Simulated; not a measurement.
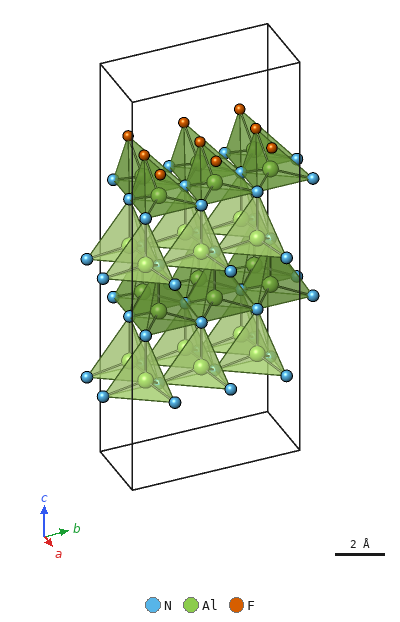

**Figure 1.** The starting structure (polyhedral view of the 2 × 3 repeat of the cell, with the vacuum cut short, seen slightly off an axis; polyhedra are completed across the faces of the cell). An atom can appear more than once, as a periodic image.

**Geometry relaxation of Al4N4F (part 1 of 3)**

The run: geometry relaxation of Al4N4F (slab, 9 atoms in the cell). Method and program: DFT r2SCAN, scalar-relativistic, plane waves, PAW, spin-polarised.

The structure derives from an entry of the Crystallography Open Database. The input holds or restrains some coordinates. Forces given for the steps count only the free coordinates. It belongs to a series of runs on one base structure; here: F put at a bridge N-Al site. Figures and captions count atoms from 1; the log counts them from 0 in places.

## The input
```yaml
crystal:
  lattice:
    - [3.1066653462, 0.0, 0.0]
    - [-1.5533326731, 2.6904511108, 0.0]
    - [0.0, 0.0, 27.0569797214]
  atoms:
    - { symbol: "N", position: [0.3333333333, 0.6666666667, 0.3141518413] }
    - { symbol: Al, position: [0.6666666667, 0.3333333333, 0.3359344817] }
    - { symbol: "N", position: [0.6666666667, 0.3333333333, 0.4061503735] }
    - { symbol: Al, position: [0.3333333333, 0.6666666667, 0.427933014] }
    - { symbol: "N", position: [0.3333333333, 0.6666666667, 0.5001772613] }
    - { symbol: Al, position: [0.6666666667, 0.3333333333, 0.5180280865] }
    - { symbol: "N", position: [0.6666666667, 0.3333333333, 0.5910671853] }
    - { symbol: Al, position: [0.3333333333, 0.6666666667, 0.6099750667] }
    - { symbol: F, position: [0.0, 0.5, 0.6668919885], spin: 1.0 }
basis:
  ecutwfc: 500
kpoints:
  mp_grid: { grid: [9, 9, 1] }
hamiltonian:
  xc: r2scan
scf:
  occupations: { method: gaussian, width: 0.05 }
output:
  forces: true
  eigenvalues: true
  populations: true
  write_density: true
  write_potential: true
  elf: true
  volumetric_format: npy
magnetization:
  spin_polarized: true
relax:
  adjacent_minimum: "off"
  f_tol: 0.03
  max_steps: 70
  constraints: [{ sites: [0, 1, 2, 3] }]
efield:
  axis: 3
  dipole_correction: true
  ramp_width: 0.04
```

Command:
```bash
dft run input.yaml --threads 2 --pin off --max-ram 5120MiB --backend cpu --events-out ev --progress --plain --runs-dir out
```

## Output
```
Engine: dft, x86_64-unknown-linux-gnu
Pseudopotentials: kind: paw
Pseudopotential: N, paw, valence charge 5, recommended cutoff 500 eV (meta_gga), N.paw
Pseudopotential: Al, paw, valence charge 3, recommended cutoff 500 eV (meta_gga), Al.paw
Pseudopotential: F, paw, valence charge 7, recommended cutoff 500 eV (meta_gga), F.paw
Functional definition: r2SCAN
  parameter k0 = 0.174
  parameter k1 = 0.065
  parameter a1 = 4.9479
  exchange = r2scan_x(k0 = k0, k1 = k1, a1 = a1)
  correlation = r2scan_c
Crystal: 9 atoms, lattice volume = 226.151 Å³
Basis set: ecut = 500 eV, 5775 PW (Γ), exchange–correlation on 96×96×800 points (64 copies of the dense FFT grid, shifted against one another)
Bands: 29, of which v1, the nominal top of the filled ones, is band 20 counted from 1 (19 counted from 0)
Symmetry: 2 space group operations
k-points: 25 of 81 (time reversal used)
Non-local potential: N, projectors of the file, l = 0: 2, l = 1: 2, l = 2: 1
Non-local potential: Al, projectors of the file, l = 0: 2, l = 1: 2, l = 2: 1
Non-local potential: F, projectors of the file, l = 0: 2, l = 1: 2, l = 2: 1
PAW form: soft (Blöchl's): semilocal exchange-correlation on the pseudo side does not see the compensation charge
PAW frozen core: N, regenerated for the run's functional (the file was generated under x = pbe(κ = 0.804, μ = 0.2195149727645171), c = pbe(β = 0.06672455060314922))
PAW frozen core: Al, regenerated for the run's functional (the file was generated under x = pbe(κ = 0.804, μ = 0.2195149727645171), c = pbe(β = 0.06672455060314922))
PAW frozen core: F, regenerated for the run's functional (the file was generated under x = pbe(κ = 0.804, μ = 0.2195149727645171), c = pbe(β = 0.06672455060314922))
PAW one-centre angular grid: N, 302 points (default); XC on 160 Gauss nodes
PAW one-centre angular grid: Al, 302 points (default); XC on 160 Gauss nodes
PAW one-centre angular grid: F, 302 points (default); XC on 160 Gauss nodes
Initial density: superposition of atomic densities (neutral atoms: chi_scale 0, normalization atom)
Starting moments: Σ|m| = 1 μB on 1 of 9 sites
Initial wavefunctions: pseudopotential atomic-orbital guess
Functional: x = r2scan, c = r2scan; τ floored in thin density (d = 2e-4 eV/Å³)
SCF iter   1: F=—  HF=-4526.944721 eV  |F-HF|=—  |Δ(HF+E_count)|=         —  Δρ=6.32e-2 (↑5.03e-2 ↓6.32e-2)  dr2=3.35e1  dr2_τ=7.42e-1  dr2_m=1.02e0  M=0.011 μB ∫|m|=0.187 μB  β_m=0.30  ethr=3.10e-3  p=0.000 e·Å  D=3.34e-8 V/Å  ΔV_dip=-0.00 eV  dr2_dipole=3.40e0  V_vac-E_F(+/−)=11.85/11.85 eV  ⟨swp⟩=9.7  Hψ=9338  notcnv=0  defer=14
efield: sawtooth ramp at fractional position 0.9705 (placed from the atoms, in the widest stretch of the axis that holds none; the zero of the levels goes with the place), width 0.0400; the density the first Hamiltonian is built on has a dipole p = 0.000 e·Å; the dipole correction subtracts the counter field D = 3.34e-8 V/Å, which shifts the + side's vacuum level by -0.00 eV against the − side's; the planar-averaged density in the ramp window peaks in size at 1.3e-6 e/Å³
preconditioner: auto → none  [insulator: Δε(μ)=0.071 eV  Ē_g=15.185 eV  σ=0.050 eV  W_gap=0.64  n_scr=16 (ndim 8)  ℏωp=15.2 eV  f_vac=0.533  D(μ)=5.08/eV (n_scr^D=16)  ε∞_Penn≈2.0]
SCF iter   2: F=—  HF=-4561.791321 eV  |F-HF|=—  |Δ(HF+E_count)|=    3.48e1  Δρ=1.57e-1 (↑1.57e-1 ↓1.26e-1)  dr2=2.85e3  dr2_τ=3.05e0  dr2_m=5.78e-1  M=0.041 μB ∫|m|=0.206 μB  β_m=0.30  ethr=3.10e-3  p=-0.875 e·Å  D=-7.00e-1 V/Å  ΔV_dip=18.94 eV  dr2_dipole=2.08e3  V_vac-E_F(+/−)=15.72/-3.22 eV  ⟨swp⟩=13.2  Hψ=8716  notcnv=0  defer=179  κ⁻¹=1.0e0(r=1)
preconditioner: auto → LDOS  [metal: Δε(μ)=0.038 eV  Ē_g=11.130 eV  σ=0.050 eV  W_gap=0.40  n_scr=16 (ndim 8)  ℏωp=14.6 eV  f_vac=0.539  D(μ)=6.32/eV (n_scr^D=18)]
spin=Collinear: LDOS preconditioning applied to the charge; magnetization (m = ρ↑ − ρ↓) channel mixes plain (no charge-response kernel on spin).
SCF iter   3: F=—  HF=-4523.013890 eV  |F-HF|=—  |Δ(HF+E_count)|=    3.88e1  Δρ=3.78e-2 (↑3.78e-2 ↓3.74e-2)  dr2=1.51e1  dr2_τ=1.29e0  dr2_m=1.40e-1  M=0.415 μB ∫|m|=0.469 μB  β_m=0.30  ethr=3.10e-3  p=0.003 e·Å  D=2.71e-3 V/Å  ΔV_dip=-0.07 eV  dr2_dipole=3.16e-2  V_vac-E_F(+/−)=11.26/11.34 eV  ⟨swp⟩=5.8  Hψ=5413  notcnv=0  defer=190  κ⁻¹=1.7e-4(r=2)
SCF iter   4: F=—  HF=-4520.500949 eV  |F-HF|=—  |Δ(HF+E_count)|=    2.51e0  Δρ=1.87e-2 (↑1.87e-2 ↓1.72e-2)  dr2=4.59e0  dr2_τ=8.86e-2  dr2_m=1.56e-1  M=0.250 μB ∫|m|=0.326 μB  β_m=0.30  ethr=3.10e-3  p=-0.056 e·Å  D=-4.48e-2 V/Å  ΔV_dip=1.21 eV  dr2_dipole=1.06e0  V_vac-E_F(+/−)=10.14/8.94 eV  ⟨swp⟩=4.5  Hψ=4014  notcnv=0  defer=198  κ⁻¹=1.1e-4(r=3)
SCF iter   5: F=—  HF=-4520.295652 eV  |F-HF|=—  |Δ(HF+E_count)|=   2.05e-1  Δρ=2.88e-2 (↑2.10e-2 ↓2.88e-2)  dr2=1.59e1  dr2_τ=7.74e-2  dr2_m=2.52e-1  M=0.998 μB ∫|m|=1.028 μB  β_m=1.00  ethr=3.10e-3  p=-0.047 e·Å  D=-3.74e-2 V/Å  ΔV_dip=1.01 eV  dr2_dipole=7.14e0  V_vac-E_F(+/−)=10.17/9.16 eV  ⟨swp⟩=2.9  Hψ=2944  notcnv=0  defer=202  κ⁻¹=3.8e-5(r=4)
SCF iter   6: F=—  HF=-4520.146014 eV  |F-HF|=—  |Δ(HF+E_count)|=   1.50e-1  Δρ=1.87e-2 (↑1.87e-2 ↓1.29e-2)  dr2=8.29e0  dr2_τ=2.97e-2  dr2_m=2.31e-2  M=1.000 μB ∫|m|=1.084 μB  β_m=0.30  ethr=3.10e-3  p=-0.085 e·Å  D=-6.78e-2 V/Å  ΔV_dip=1.83 eV  dr2_dipole=4.05e0  V_vac-E_F(+/−)=9.73/7.90 eV  ⟨swp⟩=2.3  Hψ=2548  notcnv=0  defer=204  κ⁻¹=3.8e-6(r=5)
SCF iter   7: F=—  HF=-4520.181630 eV  |F-HF|=—  |Δ(HF+E_count)|=   3.56e-2  Δρ=2.08e-2 (↑1.61e-2 ↓2.08e-2)  dr2=2.80e0  dr2_τ=6.56e-2  dr2_m=5.91e-1  M=0.971 μB ∫|m|=1.124 μB  β_m=0.30  ethr=3.10e-3  p=-0.102 e·Å  D=-8.13e-2 V/Å  ΔV_dip=2.20 eV  dr2_dipole=1.23e0  V_vac-E_F(+/−)=9.51/7.31 eV  ⟨swp⟩=2.5  Hψ=1992  notcnv=0  defer=180  κ⁻¹=8.2e-7(r=6)
SCF iter   8: F=—  HF=-4520.367147 eV  |F-HF|=—  |Δ(HF+E_count)|=   1.86e-1  Δρ=1.28e-2 (↑1.28e-2 ↓4.64e-3)  dr2=4.22e-1  dr2_τ=1.58e-2  dr2_m=1.00e-1  M=1.000 μB ∫|m|=1.092 μB  β_m=0.30  ethr=3.10e-3  p=-0.063 e·Å  D=-5.02e-2 V/Å  ΔV_dip=1.36 eV  dr2_dipole=6.58e-2  V_vac-E_F(+/−)=9.82/8.46 eV  ⟨swp⟩=3.7  Hψ=1855  notcnv=0  defer=183  κ⁻¹=8.2e-7(r=7)
SCF iter   9: F=—  HF=-4520.962493 eV  |F-HF|=—  |Δ(HF+E_count)|=   5.95e-1  Δρ=3.04e-2 (↑1.08e-2 ↓3.04e-2)  dr2=2.37e1  dr2_τ=4.86e-2  dr2_m=2.12e-1  M=1.000 μB ∫|m|=1.168 μB  β_m=1.00  ethr=1.08e-3  p=-0.033 e·Å  D=-2.64e-2 V/Å  ΔV_dip=0.72 eV  dr2_dipole=1.14e1  V_vac-E_F(+/−)=10.28/9.55 eV  ⟨swp⟩=5.7  Hψ=3193  notcnv=0  defer=189  κ⁻¹=5.3e-7(r=8)
SCF iter  10: F=—  HF=-4521.100048 eV  |F-HF|=—  |Δ(HF+E_count)|=   1.38e-1  Δρ=2.25e-2 (↑1.84e-2 ↓2.25e-2)  dr2=2.44e1  dr2_τ=1.63e-2  dr2_m=9.66e-3  M=1.000 μB ∫|m|=1.135 μB  β_m=1.00  ethr=1.08e-3  p=-0.055 e·Å  D=-4.37e-2 V/Å  ΔV_dip=1.18 eV  dr2_dipole=1.21e1  V_vac-E_F(+/−)=10.28/9.08 eV  ⟨swp⟩=3.1  Hψ=2857  notcnv=0  defer=196  κ⁻¹=1.6e-6(r=8)
SCF iter  11: F=—  HF=-4521.138212 eV  |F-HF|=—  |Δ(HF+E_count)|=   3.82e-2  Δρ=2.13e-2 (↑1.99e-2 ↓2.13e-2)  dr2=2.47e1  dr2_τ=1.75e-2  dr2_m=1.44e-3  M=1.000 μB ∫|m|=1.119 μB  β_m=1.20  ethr=1.08e-3  p=-0.056 e·Å  D=-4.49e-2 V/Å  ΔV_dip=1.22 eV  dr2_dipole=1.23e1  V_vac-E_F(+/−)=10.20/8.98 eV  ⟨swp⟩=1.9  Hψ=1763  notcnv=0  defer=189
Mixer restart at iter 11: flushing history
spin-set hold released at iteration 11 (site moments contracting): the magnetisation degrees of freedom join the quasi-Newton model from the next iteration; the mixer history was flushed
SCF iter  12: F=—  HF=-4545.147971 eV  |F-HF|=—  |Δ(HF+E_count)|=    2.40e1  Δρ=8.36e-2 (↑7.41e-2 ↓8.36e-2)  dr2=1.39e3  dr2_τ=1.37e0  dr2_m=8.70e-1  M=0.117 μB ∫|m|=0.273 μB  β_m=1.20  ethr=1.08e-3  p=0.721 e·Å  D=5.77e-1 V/Å  ΔV_dip=-15.61 eV  dr2_dipole=9.26e2  V_vac-E_F(+/−)=-1.90/13.71 eV  ⟨swp⟩=15.1  Hψ=11393  notcnv=0  defer=159  κ⁻¹=1.0e0(r=1)
SCF iter  13: F=—  HF=-4520.281957 eV  |F-HF|=—  |Δ(HF+E_count)|=    2.49e1  Δρ=2.95e-2 (↑8.74e-3 ↓2.95e-2)  dr2=6.43e0  dr2_τ=8.96e-2  dr2_m=6.86e-1  M=0.290 μB ∫|m|=0.525 μB  β_m=0.85  ethr=1.08e-3  p=0.011 e·Å  D=8.62e-3 V/Å  ΔV_dip=-0.23 eV  dr2_dipole=3.50e0  V_vac-E_F(+/−)=9.32/9.54 eV  ⟨swp⟩=7.7  Hψ=5396  notcnv=0  defer=209  κ⁻¹=5.5e-4(r=2)
SCF iter  14: F=—  HF=-4520.337646 eV  |F-HF|=—  |Δ(HF+E_count)|=   5.57e-2  Δρ=1.92e-2 (↑9.63e-3 ↓1.92e-2)  dr2=1.57e0  dr2_τ=2.62e-2  dr2_m=4.03e-1  M=0.984 μB ∫|m|=1.107 μB  β_m=1.20  ethr=1.08e-3  p=-0.040 e·Å  D=-3.20e-2 V/Å  ΔV_dip=0.87 eV  dr2_dipole=8.78e-1  V_vac-E_F(+/−)=10.09/9.22 eV  ⟨swp⟩=3.4  Hψ=2833  notcnv=0  defer=210  κ⁻¹=5.2e-5(r=3)
SCF iter  15: F=—  HF=-4520.573187 eV  |F-HF|=—  |Δ(HF+E_count)|=   2.36e-1  Δρ=1.87e-2 (↑4.62e-3 ↓1.87e-2)  dr2=4.00e0  dr2_τ=2.56e-2  dr2_m=2.53e-1  M=1.000 μB ∫|m|=1.149 μB  β_m=1.20  ethr=1.08e-3  p=-0.064 e·Å  D=-5.10e-2 V/Å  ΔV_dip=1.38 eV  dr2_dipole=2.21e0  V_vac-E_F(+/−)=10.25/8.86 eV  ⟨swp⟩=2.8  Hψ=3007  notcnv=0  defer=202  κ⁻¹=1.0e-5(r=4)
SCF iter  16: F=—  HF=-4520.608273 eV  |F-HF|=—  |Δ(HF+E_count)|=   3.51e-2  Δρ=1.29e-2 (↑1.92e-3 ↓1.29e-2)  dr2=3.29e0  dr2_τ=1.15e-2  dr2_m=9.82e-2  M=1.000 μB ∫|m|=1.147 μB  β_m=1.20  ethr=1.08e-3  p=-0.102 e·Å  D=-8.13e-2 V/Å  ΔV_dip=2.20 eV  dr2_dipole=1.87e0  V_vac-E_F(+/−)=10.21/8.00 eV  ⟨swp⟩=5.3  Hψ=2793  notcnv=0  defer=211  κ⁻¹=3.7e-6(r=5)
SCF iter  17: F=—  HF=-4520.529447 eV  |F-HF|=—  |Δ(HF+E_count)|=   7.88e-2  Δρ=1.27e-2 (↑3.11e-3 ↓1.27e-2)  dr2=1.43e0  dr2_τ=7.29e-3  dr2_m=1.04e-1  M=1.000 μB ∫|m|=1.165 μB  β_m=1.20  ethr=1.08e-3  p=-0.160 e·Å  D=-1.28e-1 V/Å  ΔV_dip=3.46 eV  dr2_dipole=6.79e-1  V_vac-E_F(+/−)=9.98/6.52 eV  ⟨swp⟩=5.4  Hψ=3191  notcnv=0  defer=219  κ⁻¹=1.9e-6(r=6)
SCF iter  18: F=—  HF=-4520.579870 eV  |F-HF|=—  |Δ(HF+E_count)|=   5.04e-2  Δρ=4.12e-3 (↑1.04e-3 ↓4.12e-3)  dr2=3.26e-1  dr2_τ=9.18e-4  dr2_m=1.19e-2  M=1.000 μB ∫|m|=1.111 μB  β_m=1.20  ethr=1.08e-3  p=-0.130 e·Å  D=-1.04e-1 V/Å  ΔV_dip=2.81 eV  dr2_dipole=2.03e-1  V_vac-E_F(+/−)=10.03/7.22 eV  ⟨swp⟩=4.2  Hψ=2599  notcnv=0  defer=199  κ⁻¹=4.3e-7(r=7)
SCF iter  19: F=—  HF=-4520.587772 eV  |F-HF|=—  |Δ(HF+E_count)|=   7.90e-3  Δρ=1.05e-3 (↑6.64e-4 ↓1.05e-3)  dr2=1.73e-2  dr2_τ=5.40e-5  dr2_m=2.52e-4  M=1.000 μB ∫|m|=1.109 μB  β_m=1.20  ethr=8.35e-4  p=-0.145 e·Å  D=-1.16e-1 V/Å  ΔV_dip=3.14 eV  dr2_dipole=3.59e-3  V_vac-E_F(+/−)=9.98/6.84 eV  ⟨swp⟩=2.5  Hψ=1677  notcnv=0  defer=184  κ⁻¹=1.2e-7(r=8)
SCF iter  20: F=—  HF=-4520.591935 eV  |F-HF|=—  |Δ(HF+E_count)|=   4.16e-3  Δρ=3.91e-3 (↑8.33e-4 ↓3.91e-3)  dr2=2.32e-1  dr2_τ=8.50e-4  dr2_m=1.03e-2  M=1.000 μB ∫|m|=1.105 μB  β_m=1.20  ethr=4.45e-5  p=-0.145 e·Å  D=-1.16e-1 V/Å  ΔV_dip=3.14 eV  dr2_dipole=1.37e-1  V_vac-E_F(+/−)=10.04/6.90 eV  ⟨swp⟩=2.8  Hψ=2447  notcnv=0  defer=187  κ⁻¹=2.8e-7(r=8)
SCF iter  21: F=—  HF=-4520.593464 eV  |F-HF|=—  |Δ(HF+E_count)|=   1.53e-3  Δρ=1.85e-3 (↑1.92e-4 ↓1.85e-3)  dr2=5.79e-2  dr2_τ=1.67e-4  dr2_m=1.76e-3  M=1.000 μB ∫|m|=1.110 μB  β_m=1.20  ethr=4.45e-5  p=-0.164 e·Å  D=-1.31e-1 V/Å  ΔV_dip=3.54 eV  dr2_dipole=2.75e-2  V_vac-E_F(+/−)=10.05/6.51 eV  ⟨swp⟩=3.4  Hψ=2260  notcnv=0  defer=189  κ⁻¹=6.1e-6(r=8)
SCF iter  22: F=—  HF=-4520.593452 eV  |F-HF|=—  |Δ(HF+E_count)|=   1.20e-5  Δρ=4.83e-4 (↑1.87e-4 ↓4.83e-4)  dr2=5.19e-3  dr2_τ=1.13e-5  dr2_m=6.82e-5  M=1.000 μB ∫|m|=1.108 μB  β_m=1.20  ethr=4.45e-5  p=-0.166 e·Å  D=-1.33e-1 V/Å  ΔV_dip=3.60 eV  dr2_dipole=2.25e-3  V_vac-E_F(+/−)=10.11/6.51 eV  ⟨swp⟩=1.8  Hψ=1644  notcnv=0  defer=183  κ⁻¹=1.8e-6(r=8)
SCF iter  23: F=—  HF=-4520.593443 eV  |F-HF|=—  |Δ(HF+E_count)|=   9.23e-6  Δρ=1.54e-4 (↑7.00e-5 ↓1.54e-4)  dr2=1.18e-4  dr2_τ=8.26e-7  dr2_m=6.58e-6  M=1.000 μB ∫|m|=1.108 μB  β_m=1.20  ethr=1.33e-5  p=-0.169 e·Å  D=-1.36e-1 V/Å  ΔV_dip=3.67 eV  dr2_dipole=3.21e-5  V_vac-E_F(+/−)=10.15/6.48 eV  ⟨swp⟩=1.5  Hψ=1378  notcnv=0  defer=182  κ⁻¹=8.4e-7(r=8)
SCF iter  24: F=—  HF=-4520.593517 eV  |F-HF|=—  |Δ(HF+E_count)|=   7.43e-5  Δρ=3.09e-4 (↑5.91e-5 ↓3.09e-4)  dr2=1.74e-3  dr2_τ=4.47e-6  dr2_m=4.14e-5  M=1.000 μB ∫|m|=1.108 μB  β_m=1.20  ethr=3.02e-7  p=-0.170 e·Å  D=-1.36e-1 V/Å  ΔV_dip=3.68 eV  dr2_dipole=9.72e-4  V_vac-E_F(+/−)=10.16/6.48 eV  ⟨swp⟩=2.1  Hψ=2331  notcnv=0  defer=182  κ⁻¹=5.6e-7(r=8)
SCF iter  25: F=—  HF=-4520.593526 eV  |F-HF|=—  |Δ(HF+E_count)|=   9.11e-6  Δρ=1.79e-4 (↑4.21e-5 ↓1.79e-4)  dr2=5.18e-4  dr2_τ=1.40e-6  dr2_m=1.36e-5  M=1.000 μB ∫|m|=1.108 μB  β_m=1.20  ethr=3.02e-7  p=-0.170 e·Å  D=-1.36e-1 V/Å  ΔV_dip=3.67 eV  dr2_dipole=2.89e-4  V_vac-E_F(+/−)=10.16/6.49 eV  ⟨swp⟩=1.3  Hψ=1297  notcnv=0  defer=183  κ⁻¹=1.7e-7(r=8)
SCF iter  26: F=—  HF=-4520.593539 eV  |F-HF|=—  |Δ(HF+E_count)|=   1.30e-5  Δρ=1.19e-4 (↑2.12e-5 ↓1.19e-4)  dr2=2.48e-4  dr2_τ=6.41e-7  dr2_m=6.60e-6  M=1.000 μB ∫|m|=1.108 μB  β_m=1.20  ethr=3.02e-7  p=-0.169 e·Å  D=-1.36e-1 V/Å  ΔV_dip=3.67 eV  dr2_dipole=1.41e-4  V_vac-E_F(+/−)=10.15/6.49 eV  ⟨swp⟩=1.3  Hψ=1308  notcnv=0  defer=181  κ⁻¹=2.4e-7(r=8)
SCF iter  27: F=—  HF=-4520.593539 eV  |F-HF|=—  |Δ(HF+E_count)|=   1.01e-7  Δρ=5.88e-5 (↑1.80e-5 ↓5.88e-5)  dr2=6.20e-5  dr2_τ=1.70e-7  dr2_m=1.51e-6  M=1.000 μB ∫|m|=1.108 μB  β_m=1.20  ethr=3.02e-7  p=-0.169 e·Å  D=-1.35e-1 V/Å  ΔV_dip=3.66 eV  dr2_dipole=3.38e-5  V_vac-E_F(+/−)=10.14/6.49 eV  ⟨swp⟩=1.1  Hψ=1275  notcnv=0  defer=181  κ⁻¹=2.8e-7(r=8)
SCF iter  28: F=—  HF=-4520.593539 eV  |F-HF|=—  |Δ(HF+E_count)|=   4.77e-7  Δρ=3.28e-5 (↑1.24e-5 ↓3.28e-5)  dr2=2.10e-5  dr2_τ=5.15e-8  dr2_m=3.52e-7  M=1.000 μB ∫|m|=1.108 μB  β_m=1.20  ethr=5.77e-8  p=-0.169 e·Å  D=-1.35e-1 V/Å  ΔV_dip=3.65 eV  dr2_dipole=9.59e-6  V_vac-E_F(+/−)=10.14/6.49 eV  ⟨swp⟩=29.9  Hψ=20020  notcnv=0  κ⁻¹=2.0e-7(r=8)
SCF iter  29: F=-4520.593537 eV  HF=-4520.593540 eV  |F-HF|=3.16e-6  |Δ(HF+E_count)|=   8.42e-7  Δρ=1.49e-5 (↑7.19e-6 ↓1.49e-5)  dr2=3.15e-6  dr2_τ=1.08e-8  dr2_m=6.71e-8  M=1.000 μB ∫|m|=1.108 μB  ethr=5.37e-8  p=-0.169 e·Å  D=-1.35e-1 V/Å  ΔV_dip=3.65 eV  dr2_dipole=1.22e-6  V_vac-E_F(+/−)=10.14/6.49 eV  ⟨swp⟩=15.5  Hψ=12388  notcnv=0
SCF 1 converged in 29 iterations: F = -4520.593537 eV  dr2 = 3.15e-6
  greatest PAW one-centre occupation: 0.936 electrons in one spin orbital (limit 2), on the F atom at site 8 (counted from 0), in its partial waves of l = 0
relax step   1: F+E_penalty+E_count = -4520.59353712 eV  Δ(F+E_penalty+E_count) = +0.000e0 eV  max|allowed force component| = 3.181e0 eV/Å  Δτ_max = 0.0000 Å  (29 SCF iters, dr2 threshold 2.25e-5 eV, accepted)
Initial density: handed on by an earlier stage of this run
Starting moments: Σ|m| = 1 μB on 1 of 9 sites; this step starts from the density that it was given
Initial wavefunctions: those handed on with the density
```

The r2SCAN relaxation behind this (9 atoms in its input) took 4.5 min of wall time on 2 threads of Intel Xeon 6975P-C (Granite Rapids), with a peak memory of 1.2 GiB. The host was shared, so the time is rough. The program was a development build.
